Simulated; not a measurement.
**C₂H₆GeS₂: a spread of methods and bases**

How do the results and run time of C₂H₆GeS₂ respond when the settings are drawn wide?

Computed with an electronic-structure code, Gaussian basis. Level: the settings change from run to run.

## (1) The molecule

The structure was relaxed beforehand with PBE0-D4 in a triple-zeta def2 set.

SMILES `C[S][Ge][S]C`, 11 atoms, charge 0, spin multiplicity 1.

Atoms are counted from 1 here; the program's logs count them from 0.

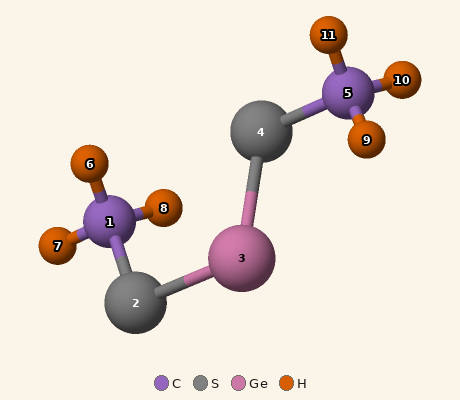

The geometry (carbon purple, sulfur grey, germanium pink, hydrogen orange); atoms are numbered from 1 in the order of the file.

## (2) B2PLYP/def2-TZVPP

Set apart from the defaults: atoms shaken by 0.15 Å.

Contents of in.yaml:

```yaml
crystal:
  periodic: [false, false, false]
  atoms:
    - {symbol: C, position_ang: [-0.822762, -1.329707, 1.872593]}
    - {symbol: S, position_ang: [0.696018, -1.597645, 1.824082]}
    - {symbol: Ge, position_ang: [1.736685, -0.788320, 0.165180]}
    - {symbol: S, position_ang: [-0.303950, 0.490786, -0.647933]}
    - {symbol: C, position_ang: [0.430863, 1.261795, -1.964217]}
    - {symbol: H, position_ang: [-1.147695, 0.213854, 1.923869]}
    - {symbol: H, position_ang: [-1.361905, -1.592955, 2.969518]}
    - {symbol: H, position_ang: [-1.489443, -1.444501, 1.254393]}
    - {symbol: H, position_ang: [1.630739, 0.828868, -2.387483]}
    - {symbol: H, position_ang: [0.054315, 1.213592, -3.053271]}
    - {symbol: H, position_ang: [0.296213, 2.471699, -1.713802]}
basis:
  gaussian: {orbitals: def2-TZVPP}
hamiltonian: {xc: {name: B2PLYP}}
```

Launch:

```console
$ dft run in.yaml --threads 2 --pin off --events-out ev --progress --plain --max-ram 32768MiB --backend cuda --devices 0, --max-vram 18GiB
```

Output:

```text
Functional definition: B2PLYP
  name "B2PLYP"
  cite "Grimme, J. Chem. Phys. 124, 034108 (2006) doi:10.1063/1.2148954"
  cite "Becke, Phys. Rev. A 38, 3098 (1988) doi:10.1103/PhysRevA.38.3098"
  cite "Lee, Yang & Parr, Phys. Rev. B 37, 785 (1988) doi:10.1103/PhysRevB.37.785"
  parameter a = 0.53
  parameter c = 0.27
  exchange = (1 - a)*b88_x + a*exact_x
  correlation = (1 - c)*lyp_c + c*(mp2_os + mp2_ss)
1642 factors; integrals over basis functions are off by at most 1.1e-3 eV
mean field evaluation 1: about -80324.4346 eV, gradient 4.7e1 eV
mean field evaluation 2: about -80324.6306 eV, gradient 4.7e1 eV
mean field evaluation 4: about -80330.1016 eV, gradient 7.3e0 eV
mean field evaluation 8: about -80330.2432 eV, gradient 6.7e-1 eV
mean field evaluation 16: about -80330.2445 eV, gradient 1.4e-3 eV
mean field -80330.24448398 eV, -2952.0820349908 hartree, gradient 2.4e-6 eV, S^2 0.000000; 0 other end points of the search recorded, 0 dependent functions left out
21 core orbitals not correlated: weight in the atoms' cores, before any rotation towards them, 1.000 or more for the frozen orbitals, at most 0.000 for the correlated occupied ones
reference -80330.24467251 eV, -2952.0820419194 hartree; 20, 20 occupied and 237, 237 virtual orbitals, 1642 factors
second order -32.52787736 eV of doubles, -0.00000000 eV of singles
Total energy: -80339.02719940 eV, -2952.4047938295 hartree
```

Run time: 9.5 s. Hardware: 1 × H100 (card shared with other runs) with 2 threads of AMD EPYC 7R13, shared host; peak host memory 1.2 GiB.

## (3) wB97M-V/x2c-TZVPPall

Options: charge -1, multiplicity 2, high accuracy.

Contents of in.yaml:

```yaml
crystal:
  periodic: [false, false, false]
  atoms:
    - {symbol: C, position_ang: [-0.946413, -1.120934, 1.993706]}
    - {symbol: S, position_ang: [0.764081, -1.671929, 1.778460]}
    - {symbol: Ge, position_ang: [1.638715, -0.679581, -0.008756]}
    - {symbol: S, position_ang: [-0.122057, 0.528867, -0.625903]}
    - {symbol: C, position_ang: [0.553826, 1.356805, -2.092262]}
    - {symbol: H, position_ang: [-0.987499, -0.043561, 2.151205]}
    - {symbol: H, position_ang: [-1.338181, -1.630997, 2.873800]}
    - {symbol: H, position_ang: [-1.548865, -1.383777, 1.124738]}
    - {symbol: H, position_ang: [1.589813, 1.064203, -2.271306]}
    - {symbol: H, position_ang: [-0.047339, 1.088684, -2.960528]}
    - {symbol: H, position_ang: [0.509120, 2.435120, -1.942455]}
basis:
  gaussian: {orbitals: x2c-TZVPPall}
total_charge: -1
magnetization: {spin_polarized: true, initial_magnetization: 1}
hamiltonian: {xc: {name: wB97M-V}}
accuracy: high
output: {forces: true}
```

Same command.

Output:

```text
Functional definition: wB97M-V
  name "wB97M-V"
  cite "Mardirossian & Head-Gordon, J. Chem. Phys. 144, 214110 (2016) doi:10.1063/1.4952647"
  cite "Becke, J. Chem. Phys. 107, 8554 (1997) doi:10.1063/1.475007"
  cite "Vydrov & Van Voorhis, J. Chem. Phys. 133, 244103 (2010) doi:10.1063/1.3521275"
  # Of w^i u^j: cxij and so on, Table III.
  parameter omega = 0.3/bohr
  parameter cx = 0.15
  parameter cx01 = 1.007
  parameter cx10 = 0.259
  parameter css00 = 0.443
  parameter css04 = -1.437
  parameter css10 = -4.535
  parameter css20 = -3.390
  parameter css43 = 4.278
  parameter cos00 = 1.000
  parameter cos10 = 1.358
  parameter cos20 = 2.924
  parameter cos21 = -8.812
  parameter cos60 = -1.390
  parameter cos61 = 9.142
  parameter b = 6.0
  parameter c = 0.01
  gx(w, u) = 1 - cx + cx01*u + cx10*w
  gss(w, u) = css00 + css04*u^4 + css10*w + css20*w^2 + css43*w^4*u^3
  gos(w, u) = cos00 + cos10*w + (cos20 + cos21*u)*w^2 + (cos60 + cos61*u)*w^6
  exchange = spin_sum(e_x_unif_sr(omega)*gx(b97_w, b97_u_x)) + cx*exact_x_sr(omega) + exact_x_lr(omega)
  correlation = spin_sum(e_c_pw_mod_same_spin*gss(b97_w, b97_u_same))
      + integral(e_c_pw_mod_opposite_spin*gos(b97_w_opposite, b97_u_opposite)) + vv10(b, c)
4824 factors; integrals over basis functions are off by at most 5.9e-8 eV
595 factors; integrals over basis functions are off by at most 2.0e-9 eV
mean field evaluation 1: about -81008.2606 eV, gradient 2.0e1 eV
mean field evaluation 2: about -81009.1827 eV, gradient 1.4e1 eV
mean field evaluation 4: about -81009.8814 eV, gradient 8.4e-1 eV
mean field evaluation 8: about -81010.0008 eV, gradient 1.1e-1 eV
mean field evaluation 16: about -81010.0010 eV, gradient 6.6e-4 eV
mean field evaluation 32: about -81010.0010 eV, gradient 8.3e-7 eV
mean field -81010.00096816 eV, -2977.0626250291 hartree, gradient 8.9e-8 eV, S^2 0.753518; 0 other end points of the search recorded, 0 dependent functions left out
the calculation of the forces begins
reference -81010.00097307 eV, -2977.0626252096 hartree; 42, 41 occupied and 236, 237 virtual orbitals, 4824 factors
Total energy: -81010.00097307 eV, -2977.0626252096 hartree
Relativity: scalar
Atom 0 at    -0.946413    -1.120934     1.993706 Å, force     0.033313    -0.040298     0.036475 eV/Å
Atom 1 at     0.764081    -1.671929     1.778460 Å, force    -0.485877    -0.701819     1.189946 eV/Å
Atom 2 at     1.638715    -0.679581    -0.008756 Å, force     1.987409    -0.098927    -0.968150 eV/Å
Atom 3 at    -0.122057     0.528867    -0.625903 Å, force    -1.399793     0.771297    -0.239616 eV/Å
Atom 4 at     0.553826     1.356805    -2.092262 Å, force    -0.038981    -0.062143     0.106203 eV/Å
Atom 5 at    -0.987499    -0.043561     2.151205 Å, force    -0.081789    -0.031735    -0.033395 eV/Å
Atom 6 at    -1.338181    -1.630997     2.873800 Å, force    -0.098850     0.042785    -0.000674 eV/Å
Atom 7 at    -1.548865    -1.383777     1.124738 Å, force    -0.037151     0.070864     0.044829 eV/Å
Atom 8 at     1.589813     1.064203    -2.271306 Å, force    -0.014180    -0.011558     0.022614 eV/Å
Atom 9 at    -0.047339     1.088684    -2.960528 Å, force     0.076905     0.051767    -0.062278 eV/Å
Atom 10 at     0.509120     2.435120    -1.942455 Å, force     0.058992     0.009767    -0.095954 eV/Å
Dipole moment:    -0.317194     0.259336    -0.167538 e Å
```

Run time: 43 s. Hardware: 1 × H100 (card shared with other runs) with 2 threads of AMD EPYC 7R13, shared host; peak host memory 1.9 GiB.

Largest force 2.213 eV/Å, ⟨S²⟩ 0.754.

## (4) wB97/cc-pVTZ-DK

Set apart from the defaults: density fitting with def2-universal-jkfit.

Edit in.yaml of step 3 so:

```diff
@@ -15,7 +15,4 @@
 basis:
-  gaussian: {orbitals: x2c-TZVPPall}
-total_charge: -1
-magnetization: {spin_polarized: true, initial_magnetization: 1}
-hamiltonian: {xc: {name: wB97M-V}}
-accuracy: high
+  gaussian: {orbitals: cc-pVTZ-DK, fitting: {mean_field: def2-universal-jkfit}}
+hamiltonian: {xc: {name: wB97}}
 output: {forces: true}
```

Launch:

```console
$ dft run in.yaml --threads 2 --pin off --events-out ev --progress --plain --max-ram 32768MiB --backend cpu
```

Output:

```text
Functional definition: wB97
  name "wB97"
  cite "Chai & Head-Gordon, J. Chem. Phys. 128, 084106 (2008) doi:10.1063/1.2834918"
  cite "Becke, J. Chem. Phys. 107, 8554 (1997) doi:10.1063/1.475007"
  parameter omega = 0.4/bohr
  parameter cx1 = 1.13116
  parameter cx2 = -2.74915
  parameter cx3 = 12.0900
  parameter cx4 = -5.71642
  parameter css1 = -2.55352
  parameter css2 = 11.8926
  parameter css3 = -26.9452
  parameter css4 = 17.0927
  parameter cos1 = 3.99051
  parameter cos2 = -17.0066
  parameter cos3 = 1.07292
  parameter cos4 = 8.88211
  # The coefficients of nought are those of the uniform gas.
  exchange = spin_sum(e_x_unif_sr(omega)*poly(b97_u_x, 1, cx1, cx2, cx3, cx4)) + exact_x_lr(omega)
  correlation = spin_sum(e_c_pw_same_spin*poly(b97_u_same, 1, css1, css2, css3, css4))
      + integral(e_c_pw_opposite_spin*poly(b97_u_opposite, 1, cos1, cos2, cos3, cos4))
780 factors; integrals over basis functions are off by at most 9.6e-1 eV
780 factors; integrals over basis functions are off by at most 4.7e-5 eV
mean field evaluation 1: about -81019.7465 eV, gradient 3.3e1 eV
mean field evaluation 2: about -81021.0925 eV, gradient 2.6e1 eV
mean field evaluation 4: about -81022.5040 eV, gradient 1.3e0 eV
mean field evaluation 8: about -81022.5146 eV, gradient 3.6e-2 eV
mean field evaluation 16: about -81022.5146 eV, gradient 4.1e-5 eV
mean field -81022.51463145 eV, -2977.5224936730 hartree, gradient 5.3e-5 eV, S^2 0.000000; 0 other end points of the search recorded, 0 dependent functions left out
the calculation of the forces begins
reference -81022.51462045 eV, -2977.5224932685 hartree; 41, 41 occupied and 214, 214 virtual orbitals, 780 factors
Total energy: -81022.51462045 eV, -2977.5224932685 hartree
Relativity: scalar
Atom 0 at    -0.946413    -1.120934     1.993706 Å, force     0.018242     0.006165    -0.014217 eV/Å
Atom 1 at     0.764081    -1.671929     1.778460 Å, force     0.109240     0.084314    -0.173574 eV/Å
Atom 2 at     1.638715    -0.679581    -0.008756 Å, force    -0.320454     0.018094     0.153889 eV/Å
Atom 3 at    -0.122057     0.528867    -0.625903 Å, force     0.202401    -0.121616     0.044042 eV/Å
Atom 4 at     0.553826     1.356805    -2.092262 Å, force    -0.047030     0.005828     0.023205 eV/Å
Atom 5 at    -0.987499    -0.043561     2.151205 Å, force    -0.008105    -0.020622    -0.003055 eV/Å
Atom 6 at    -1.338181    -1.630997     2.873800 Å, force     0.008421     0.021205    -0.031273 eV/Å
Atom 7 at    -1.548865    -1.383777     1.124738 Å, force     0.005038     0.008283     0.018203 eV/Å
Atom 8 at     1.589813     1.064203    -2.271306 Å, force    -0.018048     0.016492    -0.012366 eV/Å
Atom 9 at    -0.047339     1.088684    -2.960528 Å, force     0.035740     0.017505     0.018898 eV/Å
Atom 10 at     0.509120     2.435120    -1.942455 Å, force     0.014556    -0.035648    -0.023753 eV/Å
Dipole moment:    -0.057974     0.232554    -0.275369 e Å
```

Wall time 16 s (2 threads of AMD EPYC 7R13, shared host); peak memory 0.85 GiB.

Largest force 0.356 eV/Å, dipole 1.75 D.

## (5) HSE06/aug-cc-pVDZ

Options: D3(BJ) with three-body dispersion.

Edit in.yaml of step 4 so:

```diff
@@ -15,4 +15,4 @@
 basis:
-  gaussian: {orbitals: cc-pVTZ-DK, fitting: {mean_field: def2-universal-jkfit}}
-hamiltonian: {xc: {name: wB97}}
+  gaussian: {orbitals: aug-cc-pVDZ}
+hamiltonian: {xc: {name: HSE06}, dispersion: d3bjatm}
 output: {forces: true}
```

Same command.

Output:

```text
Functional definition: HSE06
  name "HSE06"
  cite "Heyd, Scuseria & Ernzerhof, J. Chem. Phys. 118, 8207 (2003) doi:10.1063/1.1564060"
  cite "Krukau, Vydrov, Izmaylov & Scuseria, J. Chem. Phys. 125, 224106 (2006) doi:10.1063/1.2404663"
  cite "Heyd & Scuseria, J. Chem. Phys. 120, 7274 (2004) doi:10.1063/1.1668634"
  cite "Ernzerhof & Perdew, J. Chem. Phys. 109, 3313 (1998) doi:10.1063/1.476928"
  cite "Perdew, Burke & Ernzerhof, Phys. Rev. Lett. 77, 3865 (1996) doi:10.1103/PhysRevLett.77.3865"
  parent pbe
  parameter a = 0.25
  parameter omega = 0.11/bohr
  # The whole range is PBE's own exchange, as in plane waves. The composition of these papers is wPBEh.
  exchange = pbe_x - a*pbe_x_sr(omega) + a*exact_x_sr(omega)
  correlation = pbe_c
1948 factors; integrals over basis functions are off by at most 1.1e-3 eV
245 factors; integrals over basis functions are off by at most 6.8e-7 eV
mean field evaluation 1: about -80334.1382 eV, gradient 6.3e1 eV
mean field evaluation 2: about -80323.4486 eV, gradient 8.4e1 eV
mean field evaluation 4: about -80344.0129 eV, gradient 6.3e0 eV
mean field evaluation 8: about -80344.1441 eV, gradient 9.8e-2 eV
mean field evaluation 16: about -80344.1442 eV, gradient 3.6e-5 eV
mean field -80344.14417686 eV, -2952.5928392826 hartree, gradient 3.6e-5 eV, S^2 0.000000; 0 other end points of the search recorded, 0 dependent functions left out
the calculation of the forces begins
reference -80344.14426648 eV, -2952.5928425763 hartree; 41, 41 occupied and 149, 149 virtual orbitals, 1948 factors
Total energy: -80344.39313854 eV, -2952.6019884558 hartree
Atom 0 at    -0.946413    -1.120934     1.993706 Å, force    -0.064852     0.028543     0.001977 eV/Å
Atom 1 at     0.764081    -1.671929     1.778460 Å, force     0.193278    -0.211654     0.169945 eV/Å
Atom 2 at     1.638715    -0.679581    -0.008756 Å, force     0.284903    -0.030363    -0.116421 eV/Å
Atom 3 at    -0.122057     0.528867    -0.625903 Å, force    -0.306605     0.008685     0.154707 eV/Å
Atom 4 at     0.553826     1.356805    -2.092262 Å, force     0.021606     0.023058    -0.037585 eV/Å
Atom 5 at    -0.987499    -0.043561     2.151205 Å, force    -0.007157     0.229019     0.041372 eV/Å
Atom 6 at    -1.338181    -1.630997     2.873800 Å, force    -0.077899    -0.098787     0.172527 eV/Å
Atom 7 at    -1.548865    -1.383777     1.124738 Å, force    -0.129123    -0.064389    -0.184426 eV/Å
Atom 8 at     1.589813     1.064203    -2.271306 Å, force     0.213221    -0.054157    -0.045327 eV/Å
Atom 9 at    -0.047339     1.088684    -2.960528 Å, force    -0.123147    -0.057913    -0.185284 eV/Å
Atom 10 at     0.509120     2.435120    -1.942455 Å, force    -0.004225     0.227958     0.028516 eV/Å
Dipole moment:    -0.128428     0.239630    -0.245814 e Å
```

Wall time 12 s (2 threads of AMD EPYC 7R13, shared host); peak memory 0.78 GiB.

Largest force 0.344 eV/Å, dipole 1.76 D.

## (6) B2PLYP/def2-SVP

This run has atoms shaken by 0.08 Å, high accuracy.

Contents of in.yaml:

```yaml
crystal:
  periodic: [false, false, false]
  atoms:
    - {symbol: C, position_ang: [-1.100488, -1.207171, 2.016882]}
    - {symbol: S, position_ang: [0.636122, -1.553423, 1.794556]}
    - {symbol: Ge, position_ang: [1.685532, -0.645631, 0.101749]}
    - {symbol: S, position_ang: [0.030865, 0.806813, -0.587312]}
    - {symbol: C, position_ang: [0.541146, 1.312669, -2.154545]}
    - {symbol: H, position_ang: [-0.841299, -0.098018, 2.277012]}
    - {symbol: H, position_ang: [-1.310207, -1.677694, 2.858731]}
    - {symbol: H, position_ang: [-1.433219, -1.459605, 1.166433]}
    - {symbol: H, position_ang: [1.707557, 1.172363, -2.284319]}
    - {symbol: H, position_ang: [-0.069325, 1.094797, -2.904776]}
    - {symbol: H, position_ang: [0.413681, 2.457385, -1.969697]}
basis:
  gaussian: {orbitals: def2-SVP}
hamiltonian: {xc: {name: B2PLYP}}
accuracy: high
output: {forces: true}
```

Launched as before.

Output:

```text
Functional definition: B2PLYP
  name "B2PLYP"
  cite "Grimme, J. Chem. Phys. 124, 034108 (2006) doi:10.1063/1.2148954"
  cite "Becke, Phys. Rev. A 38, 3098 (1988) doi:10.1103/PhysRevA.38.3098"
  cite "Lee, Yang & Parr, Phys. Rev. B 37, 785 (1988) doi:10.1103/PhysRevB.37.785"
  parameter a = 0.53
  parameter c = 0.27
  exchange = (1 - a)*b88_x + a*exact_x
  correlation = (1 - c)*lyp_c + c*(mp2_os + mp2_ss)
2786 factors; integrals over basis functions are off by at most 2.4e-8 eV
mean field evaluation 1: about -80312.3909 eV, gradient 3.8e1 eV
mean field evaluation 2: about -80312.9998 eV, gradient 3.8e1 eV
mean field evaluation 4: about -80316.7689 eV, gradient 4.8e0 eV
mean field evaluation 8: about -80316.8350 eV, gradient 3.8e-1 eV
mean field evaluation 16: about -80316.8357 eV, gradient 2.9e-4 eV
mean field -80316.83571831 eV, -2951.5892719412 hartree, gradient 4.5e-8 eV, S^2 0.000000; 0 other end points of the search recorded, 0 dependent functions left out
21 core orbitals not correlated: weight in the atoms' cores, before any rotation towards them, 1.000 or more for the frozen orbitals, at most 0.000 for the correlated occupied ones
reference -80316.83574663 eV, -2951.5892729819 hartree; 20, 20 occupied and 85, 85 virtual orbitals, 2786 factors
second order -25.64032711 eV of doubles, -0.00000000 eV of singles
the calculation of the forces begins
Total energy: -80323.75863495 eV, -2951.8436844352 hartree
Atom 0 at    -1.100488    -1.207171     2.016882 Å, force     5.880892     7.143025     3.346140 eV/Å
Atom 1 at     0.636122    -1.553423     1.794556 Å, force     2.475470    -1.765983     0.527872 eV/Å
Atom 2 at     1.685532    -0.645631     0.101749 Å, force    -0.508011     0.589422    -0.565778 eV/Å
Atom 3 at     0.030865     0.806813    -0.587312 Å, force    -0.702898    -2.065933     2.459784 eV/Å
Atom 4 at     0.541146     1.312669    -2.154545 Å, force     5.565895     4.903157     3.040085 eV/Å
Atom 5 at    -0.841299    -0.098018     2.277012 Å, force    -2.282392    -1.480038    -0.779714 eV/Å
Atom 6 at    -1.310207    -1.677694     2.858731 Å, force    -1.825427    -2.645319     3.940599 eV/Å
Atom 7 at    -1.433219    -1.459605     1.166433 Å, force    -4.119780    -1.504288    -6.591760 eV/Å
Atom 8 at     1.707557     1.172363    -2.284319 Å, force    -2.340341     0.000962    -0.404904 eV/Å
Atom 9 at    -0.069325     1.094797    -2.904776 Å, force    -2.622164    -1.717905    -3.848230 eV/Å
Atom 10 at     0.413681     2.457385    -1.969697 Å, force     0.478756    -1.457100    -1.124094 eV/Å
Dipole moment:    -0.157893     0.114465    -0.163041 e Å
```

Run time: 33 s. Hardware: 2 threads of AMD EPYC 7R13, shared host; peak memory 0.72 GiB.

Largest force 9.839 eV/Å, dipole 1.22 D.

## (7) RPA/aug-pcseg-2

Options: coordinates scaled by 1.12, correlated electrons set to all.

Contents of in.yaml:

```yaml
crystal:
  periodic: [false, false, false]
  atoms:
    - {symbol: C, position_ang: [-1.059983, -1.255446, 2.232951]}
    - {symbol: S, position_ang: [0.855770, -1.872560, 1.991876]}
    - {symbol: Ge, position_ang: [1.835360, -0.761130, -0.009806]}
    - {symbol: S, position_ang: [-0.136704, 0.592331, -0.701011]}
    - {symbol: C, position_ang: [0.620285, 1.519621, -2.343334]}
    - {symbol: H, position_ang: [-1.105999, -0.048788, 2.409350]}
    - {symbol: H, position_ang: [-1.498763, -1.826716, 3.218656]}
    - {symbol: H, position_ang: [-1.734728, -1.549830, 1.259706]}
    - {symbol: H, position_ang: [1.780591, 1.191907, -2.543863]}
    - {symbol: H, position_ang: [-0.053020, 1.219326, -3.315791]}
    - {symbol: H, position_ang: [0.570215, 2.727334, -2.175550]}
basis:
  gaussian: {orbitals: aug-pcseg-2}
hamiltonian: {xc: {name: PBE0}}
correlation: {method: rpa, electrons: all}
```

Launch:

```console
$ dft run in.yaml --threads 2 --pin off --events-out ev --progress --plain --max-ram 32768MiB --backend cuda --devices 0, --max-vram 18GiB
```

Output:

```text
Functional definition: PBE0
  name "PBE0"
  cite "Adamo & Barone, J. Chem. Phys. 110, 6158 (1999) doi:10.1063/1.478522"
  cite "Perdew, Burke & Ernzerhof, Phys. Rev. Lett. 77, 3865 (1996) doi:10.1103/PhysRevLett.77.3865"
  parent pbe
  parameter a = 0.25
  parameter kappa = 0.804
  parameter beta = 0.06672455060314922
  exchange = (1 - a)*pbe_x(kappa = kappa, mu = beta*pi^2/3) + a*exact_x
  correlation = pbe_c(beta = beta)
2387 factors; integrals over basis functions are off by at most 1.1e-3 eV
mean field evaluation 1: about -80337.3558 eV, gradient 5.4e1 eV
mean field evaluation 2: about -80337.4879 eV, gradient 5.4e1 eV
mean field evaluation 4: about -80344.0368 eV, gradient 1.8e1 eV
mean field evaluation 8: about -80345.1801 eV, gradient 5.4e-1 eV
mean field evaluation 16: about -80345.1866 eV, gradient 6.9e-4 eV
mean field -80345.18656942 eV, -2952.6311465029 hartree, gradient 2.6e-6 eV, S^2 0.000000; 0 other end points of the search recorded, 0 dependent functions left out
reference -80262.97791135 eV, -2949.6100340416 hartree; 41, 41 occupied and 348, 348 virtual orbitals, 2387 factors
Total energy: -80306.65508138 eV, -2951.2151404348 hartree
```

Run time: 11 s. Hardware: 1 × H100 (card shared with other runs) with 2 threads of AMD EPYC 7R13, shared host; peak host memory 2.1 GiB.

(Part 1 of 2 ends here.)
